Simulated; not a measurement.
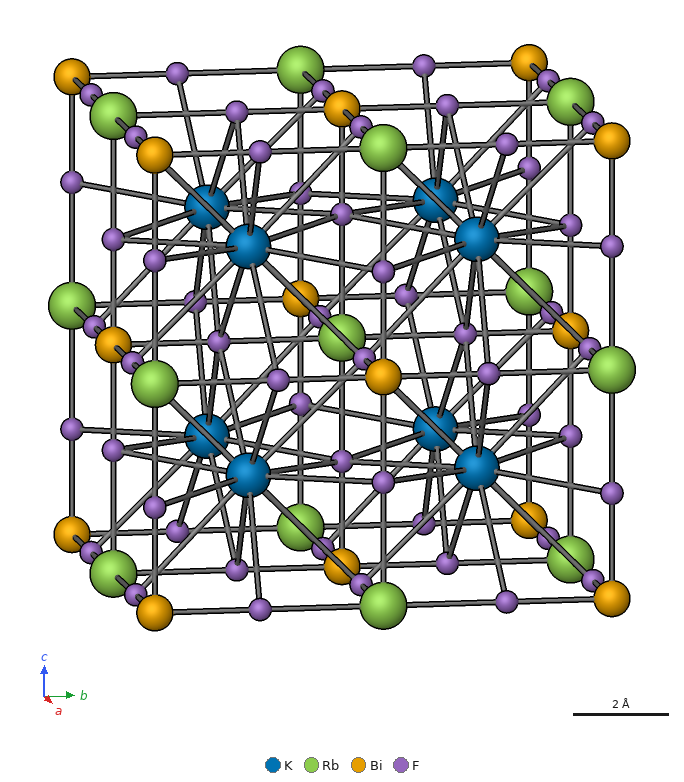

Figure 1. The structure (ball-and-stick view of the cell 4 times as large as that of the calculation, set on its symmetry axes, seen slightly off an axis). An atom can appear more than once, as a periodic image.

**Single-point calculation, with input and output: K₂RbBiF₆**

System: K₂RbBiF₆ (Fm-3m, 10 atoms in the cell).
Method: DFT PBEsol, scalar-relativistic, plane waves, PAW, no spin polarisation.

The structure derives from a Materials Project entry. Figures and captions count atoms from 1; the log counts them from 0 in places.

### Log
```
Engine: dft, aarch64-unknown-linux-gnu
Pseudopotentials: kind: paw
Pseudopotential: K, paw, valence charge 9, recommended cutoff 420 eV (normal), K.paw
Pseudopotential: Rb, paw, valence charge 9, recommended cutoff 420 eV (normal), Rb.paw
Pseudopotential: Bi, paw, valence charge 15, recommended cutoff 420 eV (normal), Bi.paw
Pseudopotential: F, paw, valence charge 7, recommended cutoff 420 eV (normal), F.paw
Functional definition: PBEsol
  exchange = pbesol_x
  correlation = pbesol_c
Crystal: 10 atoms, lattice volume = 238.323 Å³
Basis set: ecut = 420 eV, 4645 PW (Γ), exchange–correlation on 96×96×96 points (8 copies of the dense FFT grid, shifted against one another)
Bands: 52, of which v1, the nominal top of the filled ones, is band 42 counted from 1 (41 counted from 0)
Symmetry: 48 space group operations
Space group: Fm-3m (ITA 225), of the structure as read, at distance tolerance 6.2e-5 Å
k-points: 16 of 216
Non-local potential: K, projectors of the file, l = 0: 3, l = 1: 2, l = 2: 2
Non-local potential: Rb, projectors of the file, l = 0: 3, l = 1: 2, l = 2: 2
Non-local potential: Bi, projectors of the file, l = 0: 2, l = 1: 2, l = 2: 2, l = 3: 2
Non-local potential: F, projectors of the file, l = 0: 2, l = 1: 2, l = 2: 1
PAW form: soft (Blöchl's): semilocal exchange-correlation on the pseudo side does not see the compensation charge
PAW frozen core: K, regenerated for the run's functional, and the local potential with it (the file was generated under x = pbe(κ = 0.804, μ = 0.2195149727645171), c = pbe(β = 0.06672455060314922))
PAW frozen core: Rb, regenerated for the run's functional, and the local potential with it (the file was generated under x = pbe(κ = 0.804, μ = 0.2195149727645171), c = pbe(β = 0.06672455060314922))
PAW frozen core: Bi, regenerated for the run's functional, and the local potential with it (the file was generated under x = pbe(κ = 0.804, μ = 0.2195149727645171), c = pbe(β = 0.06672455060314922))
PAW frozen core: F, regenerated for the run's functional, and the local potential with it (the file was generated under x = pbe(κ = 0.804, μ = 0.2195149727645171), c = pbe(β = 0.06672455060314922))
PAW one-centre angular grid: K, 110 points (default); XC on 64 Gauss nodes
PAW one-centre angular grid: Rb, 110 points (default); XC on 64 Gauss nodes
PAW one-centre angular grid: Bi, 590 points (default); XC on 64 Gauss nodes
PAW one-centre angular grid: F, 110 points (default); XC on 64 Gauss nodes
Initial density: superposition of atomic densities (neutral atoms: chi_scale 0, normalization atom), corrected by the library's trained network
Initial wavefunctions: pseudopotential atomic-orbital guess
Functional: x = pbesol(κ = 0.804, μ = 0.12345679012345678), c = pbesol(β = 0.046)
SCF iter   1: F=—  HF=-23302.234835 eV  |F-HF|=—  |Δ(HF+E_count)|=         —  Δρ=9.78e-3  dr2=1.52e-1  ethr=1.77e-3  ⟨swp⟩=9.6  Hψ=3977  notcnv=0  defer=10
preconditioner: auto → Resta (q_TF=auto, 2.293 Å⁻¹)  ε∞=2.7  [insulator: Δε(μ)=4.021 eV  Ē_g=16.636 eV  σ=0.050 eV  W_gap=1.00  n_scr=58 (ndim 8)  ℏωp=21.5 eV  f_vac=0.267  D(μ)=0.00/eV (n_scr^D=0)  ε∞_Penn≈2.7]
SCF iter   2: F=—  HF=-23302.199560 eV  |F-HF|=—  |Δ(HF+E_count)|=   3.53e-2  Δρ=3.22e-3  dr2=1.28e-2  ethr=1.81e-4  ⟨swp⟩=2.0  Hψ=1584  notcnv=0  defer=79
SCF iter   3: F=—  HF=-23302.196264 eV  |F-HF|=—  |Δ(HF+E_count)|=   3.30e-3  Δρ=5.89e-4  dr2=6.47e-4  ethr=1.52e-5  ⟨swp⟩=2.0  Hψ=1253  notcnv=0  defer=63
automatic band count: iteration 3 solves 51 bands in place of 52: the levels show a gap, and the empty bands left out lie too high to hold charge; the band table lists the bands solved (type scf.n_extra_bands for more)
SCF iter   4: F=—  HF=-23302.196341 eV  |F-HF|=—  |Δ(HF+E_count)|=   7.70e-5  Δρ=9.70e-5  dr2=2.55e-5  ethr=7.71e-7  ⟨swp⟩=2.0  Hψ=1389  notcnv=0  defer=63
SCF iter   5: F=—  HF=-23302.196165 eV  |F-HF|=—  |Δ(HF+E_count)|=   1.76e-4  Δρ=2.18e-5  dr2=1.30e-6  ethr=3.03e-8  ⟨swp⟩=2.1  Hψ=1225  notcnv=0  defer=63
SCF iter   6: F=—  HF=-23302.196165 eV  |F-HF|=—  |Δ(HF+E_count)|=   5.73e-7  Δρ=5.76e-6  dr2=1.37e-7  ethr=1.19e-10  ⟨swp⟩=11.9  Hψ=4385  notcnv=0
SCF iter   7: F=-23302.196165 eV  HF=-23302.196165 eV  |F-HF|=3.61e-9  |Δ(HF+E_count)|=   8.61e-8  Δρ=1.36e-6  dr2=4.91e-9  ethr=1.19e-10  ⟨swp⟩=5.2  Hψ=3038  notcnv=0
SCF 1 converged in 7 iterations: F = -23302.196165 eV  dr2 = 4.91e-9
  greatest PAW one-centre occupation: 0.993 electrons in one spin orbital (limit 2), on the Bi atom at site 3 (counted from 0), in its partial waves of l = 2
SCF converged after 7 iterations
Free energy (F): -23302.196165 eV
Harris-Foulkes:  -23302.196165 eV  (|F-HF|=3.61e-9)
Internal energy: -23302.196165 eV  (E = F + TS)
E sigma→0 (E₀):  -23302.196165 eV
Fermi energy:    4.016704 eV
--- Per-component energies (eV) ---
  E_band       = -767.262018
  E_kinetic    = 2234.247104
  E_local      = -8178.430829  (includes V_loc(G=0)·N_el)
  E_nonlocal   = 1211.015109
  E_hartree    = 2980.177902
  E_xc         = -1020.190456
  E_vxc        = -1217.907685  (∫ρ·V_xc dr)
  E_paw        = -15761.800331  (= ΣΔE_a)
  E_vpaw       = -776.552684  (= ΣTr[D̂ρ^β])
  E_aug_tail   = 0.011910  (compensation charges beyond the density's cutoff)
  E_ewald      = -4767.910422
  E_core_change = 0.683849  (= ΣΔE_core)
  E_smearing   = -0.000000  (= −TS)
  E_closure    = 0.000000  (closes the sum)
  Σ components = -23302.196165   (vs F -23302.196165, Δ=0.00e0)
--- Forces (eV/Å), atoms counted from 1 ---
  atom   1  K      0.00000000     0.00000000     0.00000000
  atom   2  K      0.00000000     0.00000000    -0.00000000
  atom   3  Rb    -0.00000000     0.00000000     0.00000000
  atom   4  Bi     0.00000000     0.00000000    -0.00000000
  atom   5  F     -0.13856154    -0.00000000     0.00000000
  atom   6  F      0.00000000     0.00000000    -0.13856154
  atom   7  F      0.13856154     0.00000000     0.00000000
  atom   8  F      0.00000000    -0.13856154    -0.00000000
  atom   9  F     -0.00000000     0.13856154    -0.00000000
  atom  10  F      0.00000000     0.00000000     0.13856154
  max |Σ_I F_I| component: 2.78e-17 eV/Å
--- Stress (GPa, compression-positive) ---
       -1.411735       0.000000      -0.000000
       -0.000000      -1.411735       0.000000
        0.000000       0.000000      -1.411735
  P = ⅓ Tr σ = -1.4117 GPa (-14.117 kbar)
--- Band table (eV; the first three rows and the last of 16) ---
  k-point 0: bands = ["-27.2121", "-27.2102", "-21.7123", "-19.9910", "-19.9910", "-19.2893", "-19.2893", "-19.2893", "-19.0799", "-18.8897", "-18.8897", "-18.8897", "-18.0338", "-18.0338", "-10.7345", "-10.7345", "-10.7345", "-10.7190", "-10.7190", "-10.7190", "-7.0242", "-5.9990", "-5.9990", "-5.9990", "-1.6196", "-1.6196", "-1.6196", "-0.7803", "-0.7803", "-0.7803", "-0.5810", "-0.5810", "-0.2773", "-0.2773", "-0.2773", "-0.2554", "-0.2554", "-0.2554", "0.0362", "0.0362", "0.0362", "1.4855", "6.1001", "7.2863", "7.2863", "7.2863", "8.8050", "8.8050", "9.3866", "9.7191", "9.7191"]
  k-point 1: bands = ["-27.2120", "-27.2103", "-21.7118", "-19.9919", "-19.9919", "-19.2893", "-19.2893", "-19.2893", "-19.0955", "-18.8864", "-18.8864", "-18.8746", "-18.0367", "-18.0367", "-10.7331", "-10.7331", "-10.7322", "-10.7197", "-10.7197", "-10.7186", "-7.0798", "-5.9884", "-5.9884", "-5.9097", "-1.7125", "-1.7125", "-1.7125", "-0.7643", "-0.7540", "-0.7540", "-0.4939", "-0.4939", "-0.3435", "-0.2908", "-0.2908", "-0.2586", "-0.2586", "-0.2426", "0.0178", "0.0178", "0.0225", "1.6056", "6.1463", "7.2891", "7.2891", "7.3786", "8.8946", "8.8946", "8.9672", "9.6906", "9.6906"]
  k-point 2: bands = ["-27.2116", "-27.2106", "-21.7108", "-19.9937", "-19.9937", "-19.2893", "-19.2893", "-19.2893", "-19.1216", "-18.8795", "-18.8795", "-18.8493", "-18.0425", "-18.0425", "-10.7296", "-10.7296", "-10.7267", "-10.7218", "-10.7218", "-10.7186", "-7.1730", "-5.9668", "-5.9668", "-5.7448", "-1.8948", "-1.8666", "-1.8666", "-0.7234", "-0.6870", "-0.6870", "-0.4696", "-0.4038", "-0.4038", "-0.3111", "-0.3111", "-0.2277", "-0.2277", "-0.2121", "-0.0241", "-0.0241", "-0.0098", "1.8276", "6.2649", "7.2953", "7.2953", "7.4989", "8.7415", "9.1198", "9.1198", "9.5955", "9.5955"]
  k-point 15: bands = ["-27.2113", "-27.2109", "-21.7123", "-19.9925", "-19.9765", "-19.2893", "-19.2893", "-19.2892", "-19.1223", "-18.8910", "-18.8910", "-18.8705", "-18.0390", "-18.0186", "-10.7313", "-10.7297", "-10.7280", "-10.7199", "-10.7153", "-10.7140", "-7.0794", "-5.9922", "-5.9901", "-5.8851", "-1.8815", "-1.6796", "-1.6615", "-0.7826", "-0.6301", "-0.6300", "-0.5368", "-0.4311", "-0.3380", "-0.3226", "-0.3118", "-0.3101", "-0.2999", "-0.2969", "-0.1730", "-0.0918", "-0.0004", "1.7126", "6.8136", "7.1452", "7.1699", "8.4562", "8.6882", "8.8108", "9.1562", "9.4198", "9.7563"]
--- Bader charges: 10 sites ---
  site symbol  charge [e]  shift [e]
     0      K      0.9345     0.0000
     1      K      0.9345     0.0000
     2     Rb      0.8804     0.0000
     3     Bi      2.0933     0.0011
     4      F     -0.8071     0.0002
     5      F     -0.8071     0.0002
     6      F     -0.8071     0.0002
     7      F     -0.8071     0.0002
     8      F     -0.8071     0.0002
     9      F     -0.8071     0.0002
  estimated error of the sums over rays = 3.3e-4 e
```

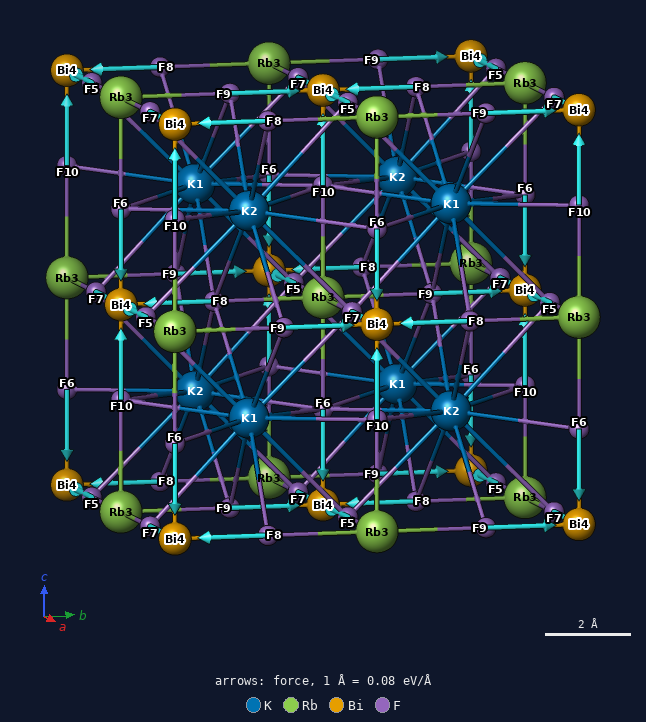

Figure 2. Forces on the atoms as teal arrows (ball-and-stick view of the cell 4 times as large as that of the calculation, set on its symmetry axes, seen slightly off an axis; atoms are numbered from 1 in the order of the input). The largest act on all 6 F atoms (0.14 eV/Å). The geometry is not a stationary point of this energy.

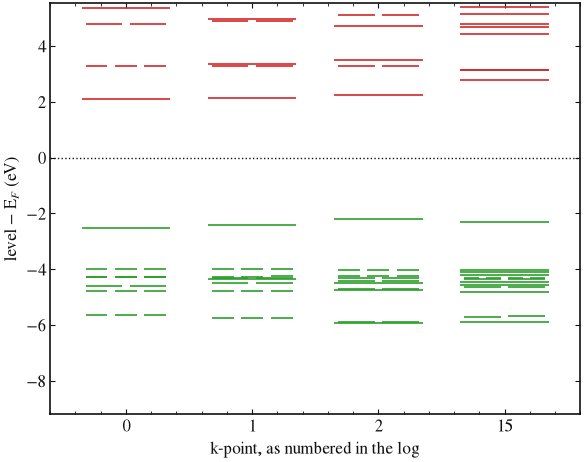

Figure 3. Kohn–Sham levels near the Fermi level (dotted) at the few k-points that the log prints; levels within 0.02 eV of each other stand side by side. Among these points the highest filled and lowest empty levels are 4.27 eV apart; the gap on the full mesh, 4.17 eV, has an edge at a point that isn't printed.

This output came from the following input.

### The input
```yaml
crystal:
  lattice:
    - [0.0, 4.920911, 4.920911]
    - [4.920911, 0.0, 4.920911]
    - [4.920911, 4.920911, 0.0]
  atoms:
    - { symbol: K, position: [0.75, 0.75, 0.75] }
    - { symbol: K, position: [0.25, 0.25, 0.25] }
    - { symbol: Rb, position: [0.5, 0.5, 0.5] }
    - { symbol: Bi, position: [0.0, 0.0, 0.0] }
    - { symbol: F, position: [0.769726, 0.230274, 0.230274] }
    - { symbol: F, position: [0.230274, 0.230274, 0.769726] }
    - { symbol: F, position: [0.230274, 0.769726, 0.769726] }
    - { symbol: F, position: [0.230274, 0.769726, 0.230274] }
    - { symbol: F, position: [0.769726, 0.230274, 0.769726] }
    - { symbol: F, position: [0.769726, 0.769726, 0.230274] }
basis:
  ecutwfc: 420
  fft_grid_basis: typed
kpoints:
  mp_grid: { grid: [6, 6, 6] }
hamiltonian:
  xc: pbesol
  pseudopotentials: { kind: paw }
scf:
  occupations: { method: gaussian, width: 0.05 }
output:
  forces: true
  stress: true
  eigenvalues: true
  bader: true
  write_density: true
  volumetric_format: npy
```

Command:
```bash
dft run input.yaml --threads 2 --pin off --max-ram 4096MiB --backend cpu --events-out ev --progress --plain --runs-dir out
```

### Key numbers

| quantity | value |
| --- | --- |
| outcome | converged |
| space group (tolerance 0.01 Å) | Fm-3m (225) |
| electrons treated | 84 |
| free energy | −23302.1962 eV |
| Fermi energy | 4.017 eV |
| gap on the k-point mesh | 4.17 eV |
| pressure | −1.41 GPa |
| largest force (length of the vector) | 0.139 eV/Å |
| hardware | 2 threads of Arm Neoverse N1, 98 GiB of memory available, shared host |
| wall time | 47 s (CPU time 92 s) |
| peak memory | 0.58 GiB |

### Remarks

Spin–orbit coupling is left out, which matters for Bi.
